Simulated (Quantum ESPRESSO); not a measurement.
# Vibrational spectrum of crystalline Mo

Mo in the cubic space group Im3̄m; a = 3.161 Å. The phonons were computed with PBE in Quantum ESPRESSO by linear response on a 4 × 4 × 4 mesh of wavevectors, at the computed lattice constants. The density of states is smoothed a little.

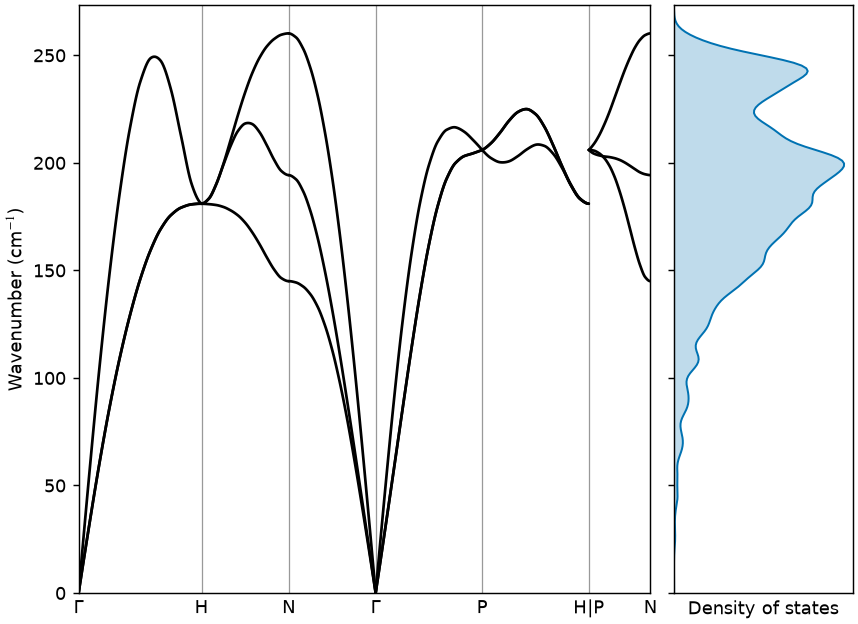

There is one atom in the primitive cell, so all three branches are acoustic. On the lines shown the spectrum ends at 260 cm⁻¹, at N. Half of the modes lie below 192 cm⁻¹, and the density of states is highest near 200 cm⁻¹. Along Γ–H, for example, the two lowest branches coincide: they are the transverse acoustic pair, which reaches 181 cm⁻¹ at H. The slopes of the acoustic branches next to Γ give speeds of sound towards H of 3.5 km/s for the two transverse waves and 6.1 km/s for the longitudinal one.

| point | frequencies (cm⁻¹) |
| --- | --- |
| Γ | 0.0 (3×) |
| H | 181 (3×) |
| N | 145, 194, 260 |
| P | 206 (3×) |

Measured cost of this study's runs, whether or not they are used above (PBE, Mo, 1 atom, k-mesh 16×16×16, cutoff 80 Ry, q-mesh 4×4×4), on shared hosts:

| program | run | hardware | wall time |
| --- | --- | --- | --- |
| Quantum ESPRESSO's ph.x | phonons by linear response | 4 MPI ranks of Arm Neoverse V1 | 59 min |
| Quantum ESPRESSO's matdyn.x | phonon dispersion | 1 thread of Arm Neoverse V1 | 0.46 s |

Each time is that of one step. Some steps read the files of earlier runs, which need not all be listed here.

[This study's Quantum ESPRESSO runs used version 7.5.]
